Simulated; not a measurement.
# Ga₂FeSe₄: which moments are parallel?

Ga₂FeSe₄ in the tetragonal space group P4̄2m. Collinear spins, PBEsol+U. Red arrows stand for moments up, blue ones for moments down; the arrows' direction in space is only a way to draw them. Other atoms are drawn small. Thin lines mark a cell that repeats in the calculation.

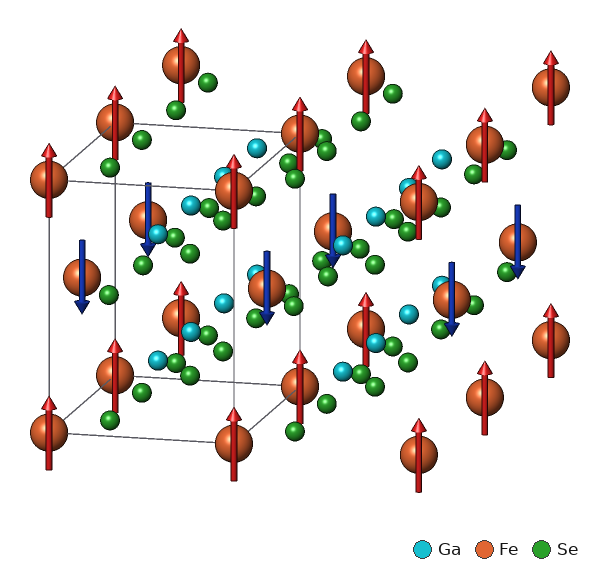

The Fe atoms carry 3.35 μB each, as the program attributes them to the atoms. Counted once each, as many moments point up as down, so the order is antiferromagnetic; the picture shows some atoms more than once. Seen from any one Fe atom, all four Fe at 5.52 Å are antiparallel; both Fe at 5.74 Å are parallel. Whether this order is the lowest in energy takes runs of other orders to tell.

Measured cost: 2.9 min on 4 threads of Arm Neoverse V1, shared host (SCF, PBEsol+U, spin-polarised, Ga2FeSe4, 14 atoms, k-mesh 3×6×6, cutoff 420 eV).
